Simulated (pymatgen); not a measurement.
# Two forms of Li₂Cr₂O₇ told apart by their powder lines

Li₂Cr₂O₇ is shown here in two structures: triclinic P1̄ with a = 6.563 Å, b = 6.764 Å, c = 7.109 Å, α = 67.9°, β = 89.8° and γ = 83.2°, and monoclinic C2/c with a = 7.395 Å, b = 8.199 Å, c = 9.956 Å and β = 111.6°; both cells were computed by DFT. Both X-ray powder patterns were calculated from the crystal structure from 0° to 25° for Cu Kα radiation (1.5418 Å) (kinematic theory, neutral, spherical atoms, B factors of 0.7 to 1.2 Å²). Lines under 1 % of the strongest are left out.

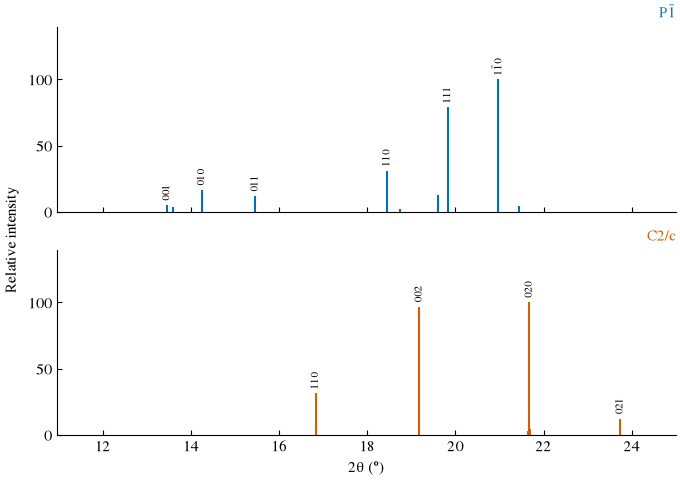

A line at 20.97° (100 %) points to P1̄: C2/c has none within 0.6° of it. A line at 16.83° (31 %) points to C2/c: P1̄ has none within 0.6° of it. The P1̄ form takes 13.2 Å³ an atom, the C2/c form 12.8 Å³. The simulation doesn't tell which of the two is stable.

Run times and hardware (pymatgen, X-ray powder pattern, Li2Cr2O7): 2 runs, 1.5 to 1.6 s each, on 1 thread of Arm Neoverse V1, shared host.
